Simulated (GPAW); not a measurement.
MgTe (Fm-3m), treated twice.

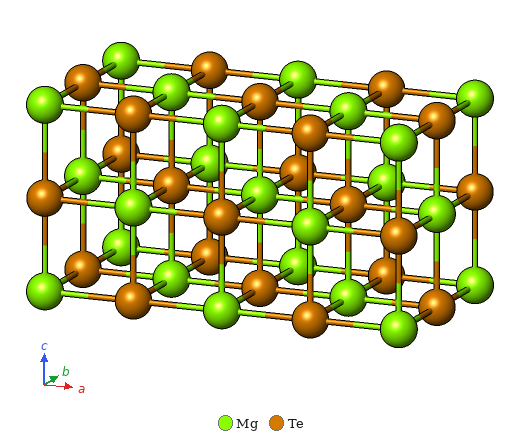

The structure (magnesium green, tellurium orange). 2×1×1 conventional cells are drawn. Some periodic images of atoms are drawn too.

```xyz
2
Lattice="0.0000 2.9724 2.9724 2.9724 0.0000 2.9724 2.9724 2.9724 0.0000" Properties=species:S:1:pos:R:3 pbc="T T T"
Mg    0.0000    0.0000    0.0000
Te    2.9724    2.9724    2.9724
```

The cell and positions are those that the Materials Project relaxed with its own functionals (PBE, PBE+U or r2SCAN), kept fixed. This is not the form that MgTe usually takes at ambient conditions. Spin-orbit coupling is left out unless a run names it.

The first (GPAW, G0W0 on LDA, PAW, 4×4×4 mesh, 219 bands, screening to 150 eV, Godby-Needs plasmon pole) moved the gap on the mesh from 0.36 eV to 1.13 eV.

Q: What gap does the second give (GPAW, one-shot Hartree-Fock on LDA, PAW, 4×4×4 mesh, static)?

5.74 eV, that is +4.61 eV from the first. Without screening, exchange opens the gap far too much.

The 4×4×4 mesh is coarse for this cell, which bears on the long-range parts of exchange and screening.

Measured cost of this study's runs, whether or not they are used above (GPAW, MgTe, 2 atoms, cutoff 450 eV), all on 4 MPI ranks of Arm Neoverse V1, shared host:

| run | level | k-mesh | bands | screening cutoff | frequencies | wall time |
| --- | --- | --- | --- | --- | --- | --- |
| SCF | LDA | 8×8×8 | – | – | – | 6 s |
| states at fixed density | LDA | 4×4×4 | 481 | – | – | 9.1 s |
| G0W0 | LDA | 4×4×4 | 219 | 150 eV | plasmon pole | 67 s |
| hybrid levels | Hartree-Fock on LDA | 4×4×4 | – | – | – | 4 s |

Each time is that of one step. Some steps read the files of earlier runs, which need not all be listed here.

[Paths, hosts, dates, memory and timing lines, banners, echoed tables and standing remarks are left out of the program output.]

[Logs are printed without paths, hosts, clocks, repeated set-up lines and the standing remarks that a program may print on its own settings, such as how far it seeks lower states.]

[Runs of the session that timed out or met a known fault of the program may be left out.]

[Hosts, paths, dates, database ids (printed as entryN), source tags and the programs' standing remarks are cut or masked in the printed files.]
